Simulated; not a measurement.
# Single-point calculation, with input and output: YNi2B2C

The run: single-point calculation of YNi2B2C (I4/mmm, 6 atoms in the cell). Method and program: DFT PBEsol, scalar-relativistic, plane waves, PAW, no spin polarisation.

The structure derives from a Materials Project entry. It belongs to a series of runs on one base structure; here: the database's cell and atoms. Figures and captions count atoms from 1; the log counts them from 0 in places.

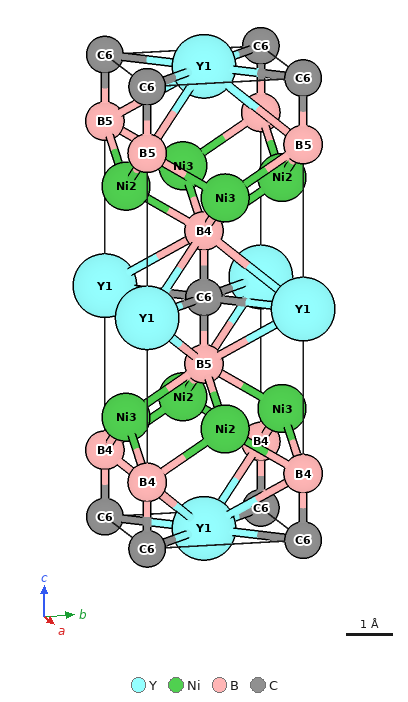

*The structure as given in the input (ball-and-stick view of the cell 2 times as large as that of the calculation, set on its symmetry axes, seen slightly off an axis; atoms are numbered from 1 in the order of the input). An atom can appear more than once, as a periodic image.*

## Key numbers

```tsv
quantity	value
outcome	converged
space group (tolerance 0.01 Å)	I4/mmm (139)
electrons treated	57
free energy	−15960.3640 eV
Fermi energy	14.204 eV
gap on the k-point mesh	none (metallic)
pressure	−5.60 GPa
largest force (length of the vector)	0.208 eV/Å
hardware	2 threads of AMD EPYC (Zen 5), 32 GiB of memory available, shared host
wall time	6.1 s (CPU time 12 s)
peak memory	0.72 GiB
```

## Notes

The run has no spin polarisation, so a magnetic state may lie lower. The cell is under a tension of 5.6 GPa at this level, so it is not at its equilibrium volume.

## Input
```yaml
crystal:
  lattice:
    - [-1.774395, 1.774395, 5.186256]
    - [1.774395, -1.774395, 5.186256]
    - [1.774395, 1.774395, -5.186256]
  atoms:
    - { symbol: "Y", position: [0.5, 0.5, 0.0] }
    - { symbol: Ni, position: [0.75, 0.25, 0.5] }
    - { symbol: Ni, position: [0.25, 0.75, 0.5] }
    - { symbol: B, position: [0.143902, 0.143902, 0.0] }
    - { symbol: B, position: [0.856098, 0.856098, 0.0] }
    - { symbol: C, position: [0.0, 0.0, 0.0] }
basis:
  ecutwfc: 420
kpoints:
  mp_grid: { grid: [14, 14, 14] }
hamiltonian:
  xc: pbesol
scf:
  occupations: { method: gaussian, width: 0.1 }
output:
  forces: true
  stress: true
  eigenvalues: true
  populations: true
```

Launched with:
```bash
dft run input.yaml --threads 2 --pin off --max-ram 5120MiB --backend cpu --events-out ev --progress --plain --runs-dir out
```

## The program's output
```
basis.fft_grid_basis auto: the FFT boxes are laid along the combinations [[1, 0, 1], [0, 1, 1], [0, 0, 1]] of the cell's own vectors, 3.549, 3.549 and 5.761 Å long. The dense box has 24×24×40 points. Along the cell's own vectors, as sized, it would have 40×40×40, 2.78 times as many. Of the 16 symmetry operations that the crystal satisfies within crystal.symmetry.tolerance (time reversal apart; of a slab, those that keep its plane) the dense box along the cell's own vectors carries 16, and the one as laid loses 12 of those. basis.fft_grid_basis: typed keeps the cell's own vectors: state it where this run's energies or levels are differenced outside the engine with another run's, or held beside a run that keeps those vectors.
Engine: dft, x86_64-unknown-linux-gnu
Pseudopotentials: kind: paw
Pseudopotential: Y, paw, valence charge 11, recommended cutoff 420 eV (normal), Y.paw
Pseudopotential: Ni, paw, valence charge 18, recommended cutoff 420 eV (normal), Ni.paw
Pseudopotential: B, paw, valence charge 3, recommended cutoff 420 eV (normal), B.paw
Pseudopotential: C, paw, valence charge 4, recommended cutoff 420 eV (normal), C.paw
Functional definition: PBEsol
  exchange = pbesol_x
  correlation = pbesol_c
Crystal: 6 atoms, lattice volume = 65.315 Å³
Basis set: ecut = 420 eV, 1289 PW (Γ), FFT grids on a1+a3, a2+a3, a3, exchange–correlation on 48×48×80 points (8 copies of the dense FFT grid, shifted against one another)
Bands: 35, of which v1, the nominal top of the filled ones, is band 29 counted from 1 (28 counted from 0)
Symmetry: 16 space group operations
Space group: I4/mmm (ITA 139), of the structure as read, at distance tolerance 4.0e-5 Å
k-points: 244 of 2744
Non-local potential: Y, projectors of the file, l = 0: 3, l = 1: 2, l = 2: 2, l = 3: 1
Non-local potential: Ni, projectors of the file, l = 0: 3, l = 1: 2, l = 2: 3, l = 3: 1
Non-local potential: B, projectors of the file, l = 0: 2, l = 1: 2, l = 2: 1
Non-local potential: C, projectors of the file, l = 0: 2, l = 1: 2, l = 2: 1
PAW form: soft (Blöchl's): semilocal exchange-correlation on the pseudo side does not see the compensation charge
PAW frozen core: Y, regenerated for the run's functional, and the local potential with it (the file was generated under x = pbe(κ = 0.804, μ = 0.2195149727645171), c = pbe(β = 0.06672455060314922))
PAW frozen core: Ni, regenerated for the run's functional, and the local potential with it (the file was generated under x = pbe(κ = 0.804, μ = 0.2195149727645171), c = pbe(β = 0.06672455060314922))
PAW frozen core: B, regenerated for the run's functional, and the local potential with it (the file was generated under x = pbe(κ = 0.804, μ = 0.2195149727645171), c = pbe(β = 0.06672455060314922))
PAW frozen core: C, regenerated for the run's functional, and the local potential with it (the file was generated under x = pbe(κ = 0.804, μ = 0.2195149727645171), c = pbe(β = 0.06672455060314922))
PAW one-centre angular grid: Y, 590 points (default); XC on 64 Gauss nodes
PAW one-centre angular grid: Ni, 590 points (default); XC on 64 Gauss nodes
PAW one-centre angular grid: B, 110 points (default); XC on 64 Gauss nodes
PAW one-centre angular grid: C, 110 points (default); XC on 64 Gauss nodes
Initial density: superposition of atomic densities (neutral atoms: chi_scale 0, normalization atom), corrected by the library's trained network
Initial wavefunctions: pseudopotential atomic-orbital guess
Functional: x = pbesol(κ = 0.804, μ = 0.12345679012345678), c = pbesol(β = 0.046)
SCF iter   1: F=—  HF=-15960.387952 eV  |F-HF|=—  |Δ(HF+E_count)|=         —  Δρ=1.82e-2  dr2=1.75e-1  ethr=1.77e-3  ⟨swp⟩=5.7  Hψ=31463  notcnv=0
preconditioner: auto → Kerker (q_TF=auto, 2.667 Å⁻¹)  [metal: Δε(μ)=0.002 eV  Ē_g=9.887 eV  σ=0.100 eV  W_gap=0.01  n_scr=24 (ndim 8)  ℏωp=28.7 eV  f_vac=0.000  D(μ)=3.48/eV (n_scr^D=32)]
SCF iter   2: F=—  HF=-15960.369028 eV  |F-HF|=—  |Δ(HF+E_count)|=   1.89e-2  Δρ=4.78e-3  dr2=2.32e-2  ethr=3.07e-4  ⟨swp⟩=2.0  Hψ=11566  notcnv=0  defer=190
SCF iter   3: F=—  HF=-15960.365172 eV  |F-HF|=—  |Δ(HF+E_count)|=   3.86e-3  Δρ=1.87e-3  dr2=5.50e-3  ethr=4.07e-5  ⟨swp⟩=1.3  Hψ=8323  notcnv=0  defer=190
SCF iter   4: F=—  HF=-15960.364109 eV  |F-HF|=—  |Δ(HF+E_count)|=   1.06e-3  Δρ=3.94e-4  dr2=2.96e-4  ethr=9.65e-6  ⟨swp⟩=2.0  Hψ=11211  notcnv=0  defer=190
SCF iter   5: F=—  HF=-15960.364031 eV  |F-HF|=—  |Δ(HF+E_count)|=   7.81e-5  Δρ=1.50e-4  dr2=1.98e-5  ethr=5.20e-7  ⟨swp⟩=2.0  Hψ=12034  notcnv=0  defer=190
SCF iter   6: F=—  HF=-15960.364031 eV  |F-HF|=—  |Δ(HF+E_count)|=   3.84e-7  Δρ=9.43e-5  dr2=8.20e-6  ethr=3.47e-8  ⟨swp⟩=1.6  Hψ=8908  notcnv=0  defer=213
SCF iter   7: F=—  HF=-15960.364030 eV  |F-HF|=—  |Δ(HF+E_count)|=   9.64e-7  Δρ=9.52e-6  dr2=7.53e-8  ethr=1.75e-10  ⟨swp⟩=8.5  Hψ=42060  notcnv=0
SCF iter   8: F=-15960.364030 eV  HF=-15960.364030 eV  |F-HF|=7.89e-9  |Δ(HF+E_count)|=   2.78e-8  Δρ=3.79e-6  dr2=1.23e-8  ethr=1.32e-10  ⟨swp⟩=4.3  Hψ=29852  notcnv=0
the search or the solves at the SCF's close seem to have found levels that the self-consistency loop had missed (the run counts 1). By its estimate they hold under 1e-12 electrons; where the run keeps them, the occupations were computed again with them
SCF 1 converged in 8 iterations: F = -15960.364030 eV  dr2 = 1.23e-8
  greatest PAW one-centre occupation: 1.001 electrons in one spin orbital (limit 2), on the Ni atom at site 2 (counted from 0), in its partial waves of l = 1
SCF converged after 8 iterations
Free energy (F): -15960.364030 eV
Harris-Foulkes:  -15960.364030 eV  (|F-HF|=7.89e-9)
Internal energy: -15960.346669 eV  (E = F + TS)
E sigma→0 (E₀):  -15960.355350 eV
Entropy (-TS):   -0.017360 eV (-2.893 meV/atom)
Fermi energy:    14.204217 eV
--- Per-component energies (eV) ---
  E_band       = -721.662227
  E_kinetic    = 1061.009316
  E_local      = -10003.500006  (includes V_loc(G=0)·N_el)
  E_nonlocal   = 1370.514300
  E_hartree    = 4258.452766
  E_xc         = -455.627639
  E_vxc        = -556.749864  (∫ρ·V_xc dr)
  E_paw        = -6207.195489  (= ΣΔE_a)
  E_vpaw       = -1109.839075  (= ΣTr[D̂ρ^β])
  E_aug_tail   = 0.000925  (compensation charges beyond the density's cutoff)
  E_ewald      = -5984.594715
  E_core_change = 0.593873  (= ΣΔE_core)
  E_smearing   = -0.017360  (= −TS)
  E_closure    = 0.000000  (closes the sum)
  Σ components = -15960.364030   (vs F -15960.364030, Δ=0.00e0)
--- Forces (eV/Å), atoms counted from 1 ---
  atom   1  Y      0.00000000     0.00000000     0.00000000
  atom   2  Ni     0.00000000     0.00000000     0.00000000
  atom   3  Ni     0.00000000    -0.00000000     0.00000000
  atom   4  B     -0.00000000    -0.00000000     0.20759190
  atom   5  B     -0.00000000    -0.00000000    -0.20759190
  atom   6  C      0.00000000     0.00000000     0.00000000
  max |Σ_I F_I| component: 2.78e-17 eV/Å
--- Stress (GPa, compression-positive) ---
       -6.479355       0.000000      -0.000000
        0.000000      -6.479355       0.000000
       -0.000000      -0.000000      -3.845326
  P = ⅓ Tr σ = -5.6013 GPa (-56.013 kbar)
--- Band table (eV; the first three rows and the last of 244) ---
  k-point 0: bands = ["-89.1094", "-89.0886", "-49.7270", "-49.7270", "-49.6283", "-49.6283", "-49.5793", "-49.5581", "-27.8784", "-7.9929", "-7.8592", "-7.8592", "0.6267", "5.4127", "5.5414", "8.9906", "9.9615", "9.9615", "10.6256", "11.5939", "11.8741", "11.8741", "12.4268", "13.0285", "13.0336", "13.0336", "13.4210", "13.4210", "13.6564", "13.6957", "14.5834", "18.0126", "18.0633", "19.4116", "19.8995"]
  k-point 1: bands = ["-89.1089", "-89.0892", "-49.7276", "-49.7216", "-49.6338", "-49.6279", "-49.5788", "-49.5586", "-27.8753", "-7.9870", "-7.8894", "-7.8776", "0.7362", "5.5152", "5.5275", "9.0386", "9.7665", "9.9519", "10.6858", "11.6122", "11.6798", "11.8633", "12.4063", "12.6886", "12.7001", "12.9959", "13.0781", "13.3077", "13.9114", "14.3062", "14.6837", "18.0641", "18.4495", "19.2603", "19.7196"]
  k-point 2: bands = ["-89.1075", "-89.0906", "-49.7292", "-49.7067", "-49.6493", "-49.6266", "-49.5773", "-49.5600", "-27.8669", "-7.9709", "-7.9662", "-7.9289", "1.0146", "5.5030", "5.8021", "9.1798", "9.3147", "9.9301", "10.8106", "11.1110", "11.5785", "11.7823", "12.2523", "12.3604", "12.4135", "12.7370", "12.8593", "13.0980", "14.0945", "14.7815", "15.3938", "18.1500", "18.6597", "18.7503", "19.8057"]
  k-point 243: bands = ["-89.1094", "-89.0886", "-49.7270", "-49.7270", "-49.6283", "-49.6283", "-49.5794", "-49.5581", "-27.8781", "-8.0111", "-7.8589", "-7.8589", "0.8587", "3.9017", "8.0291", "8.3985", "10.2618", "10.2618", "10.6326", "10.8520", "10.8520", "11.8843", "11.9599", "12.3356", "12.8752", "12.8752", "13.0305", "13.6564", "14.5581", "16.4800", "16.4800", "16.7619", "16.7619", "18.0215", "18.2012"]
--- Löwdin populations: 6 sites ---
  site symbol       q [e]
     0      Y     10.3208
     1     Ni     17.3413
     2     Ni     17.3413
     3      B      3.6251
     4      B      3.6251
     5      C      4.4317
  spilling = 0.005521 (of n_electrons = 57.000000)
```

## File populations.tsv
```
# site	symbol	l	j	q
# orbitals = lowdin
# n_electrons = 57.000000
# spilling = 0.005521
0	Y	0_4S	-	1.960379
0	Y	0_5S	-	0.356488
0	Y	1_4P	-	5.981853
0	Y	2_4D	-	2.022049
1	Ni	0_3S	-	1.985133
1	Ni	0_4S	-	0.535724
1	Ni	1_3P	-	5.990697
1	Ni	2_3D	-	8.829787
2	Ni	0_3S	-	1.985133
2	Ni	0_4S	-	0.535724
2	Ni	1_3P	-	5.990697
2	Ni	2_3D	-	8.829787
3	B	0_2S	-	0.941051
3	B	1_2P	-	2.684015
4	B	0_2S	-	0.941051
4	B	1_2P	-	2.684015
5	C	0_2S	-	1.034503
5	C	1_2P	-	3.397212
```

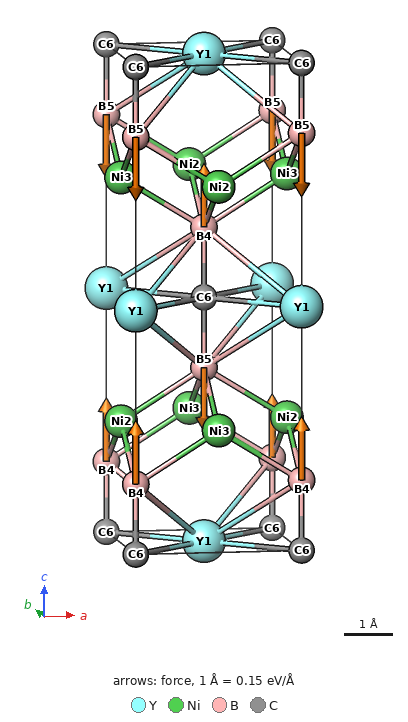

*Forces on the atoms as orange arrows (ball-and-stick view of the cell 2 times as large as that of the calculation, set on its symmetry axes, seen slightly off an axis; atoms are numbered from 1 in the order of the input).*

The largest act on B4, B5 (0.21 eV/Å). The geometry is not a stationary point of this energy.

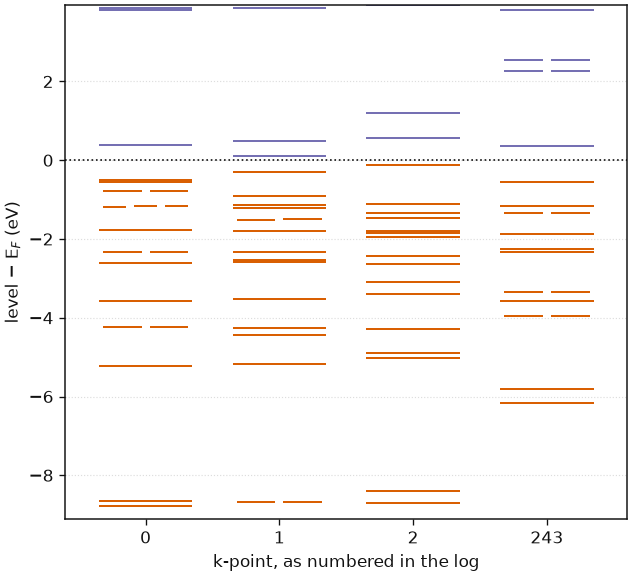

*Kohn–Sham levels near the Fermi level (dotted) at the few k-points that the log prints; levels within 0.02 eV of each other stand side by side.*

The system is metallic on the full mesh.
